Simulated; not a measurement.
**CS₂: single-point calculation**

CS₂, computed with RKS B97M-V/def2-TZVPPD.

The geometry is one partner of a complex, in the basis of both. The input adds 3 ghost centres (basis functions without nuclei or electrons, not drawn) at the places of a partner molecule, so the energy is that in the basis of the pair. The geometry comes from this level: PBE0-D4/def2-TZVP.

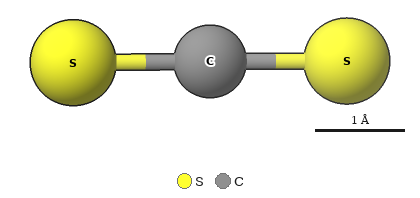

*The input geometry (ball-and-stick view, seen on its broad side).*

Bond lengths as drawn: C–S 1.55 Å.

Input file
```yaml
crystal:
  periodic: [false, false, false]
  atoms:
    - {symbol: S, position_ang: [-1.258781, -0.822546, 2.179979]}
    - {symbol: C, position_ang: [-0.011671, 0.077341, 2.009199]}
    - {symbol: S, position_ang: [1.235544, 0.978111, 1.828806]}
basis:
  gaussian:
    orbitals: "def2-TZVPPD.json"
    ghost_atoms:
      - {symbol: Se, position_ang: [0.638538, -0.191773, -1.756658]}
      - {symbol: H, position_ang: [-0.045336, -0.528643, -3.010950]}
      - {symbol: H, position_ang: [-0.558293, 0.487511, -1.250377]}
hamiltonian: {xc: {name: B97M-V}}
```

Command:
```bash
dft run in.yaml --threads 4 --pin off --events-out ev --progress --plain --max-ram 9574MiB
```

Output
```
Functional definition: B97M-V
  name "B97M-V"
  cite "Mardirossian & Head-Gordon, J. Chem. Phys. 142, 074111 (2015) doi:10.1063/1.4907719"
  cite "Becke, J. Chem. Phys. 107, 8554 (1997) doi:10.1063/1.475007"
  cite "Vydrov & Van Voorhis, J. Chem. Phys. 133, 244103 (2010) doi:10.1063/1.3521275"
  # Of w^i u^j: cxij and so on, Table III.
  parameter cx00 = 1.000
  parameter cx01 = 1.308
  parameter cx02 = 1.901
  parameter cx10 = 0.416
  parameter cx11 = 3.070
  parameter css00 = 1.000
  parameter css02 = -1.855
  parameter css10 = -5.668
  parameter css32 = -20.497
  parameter css42 = -20.364
  parameter cos00 = 1.000
  parameter cos01 = 1.573
  parameter cos03 = -6.298
  parameter cos10 = 2.535
  parameter cos32 = -6.427
  parameter b = 6.0
  parameter c = 0.01
  gx(w, u) = cx00 + cx01*u + cx02*u^2 + (cx10 + cx11*u)*w
  gss(w, u) = css00 + css02*u^2 + css10*w + (css32*w^3 + css42*w^4)*u^2
  gos(w, u) = cos00 + cos01*u + cos03*u^3 + cos10*w + cos32*w^3*u^2
  exchange = spin_sum(e_x_unif_s*gx(b97_w, b97_u_x))
  correlation = spin_sum(e_c_pw_mod_same_spin*gss(b97_w, b97_u_same))
      + integral(e_c_pw_mod_opposite_spin*gos(b97_w_opposite, b97_u_opposite)) + vv10(b, c)
1329 factors; their error is unknown
mean field evaluation 1: about -22698.7787 eV, gradient 4.4e1 eV
mean field evaluation 2: about -22678.9196 eV, gradient 9.2e1 eV
mean field evaluation 4: about -22703.4172 eV, gradient 2.2e0 eV
mean field evaluation 8: about -22703.4101 eV, gradient 1.2e-1 eV
mean field evaluation 16: about -22703.4101 eV, gradient 3.0e-5 eV
mean field -22703.41008992 eV, -834.3349318804 hartree, gradient 3.0e-5 eV, S^2 0.000000; 0 other end points of the search recorded, 0 dependent functions left out
reference -22703.41017735 eV, -834.3349350937 hartree; 19, 19 occupied and 211, 211 virtual orbitals, 1329 factors
Total energy: -22703.41017735 eV, -834.3349350937 hartree
```

Summary

```tsv
quantity	value
outcome	converged
total energy	−22703.4102 eV
SCF solution under orbital rotations	stable
hardware	4 threads of Arm Neoverse V2, 23 GiB of memory available, shared host
wall time	4.5 s (CPU time 17 s)
peak memory	0.47 GiB
```
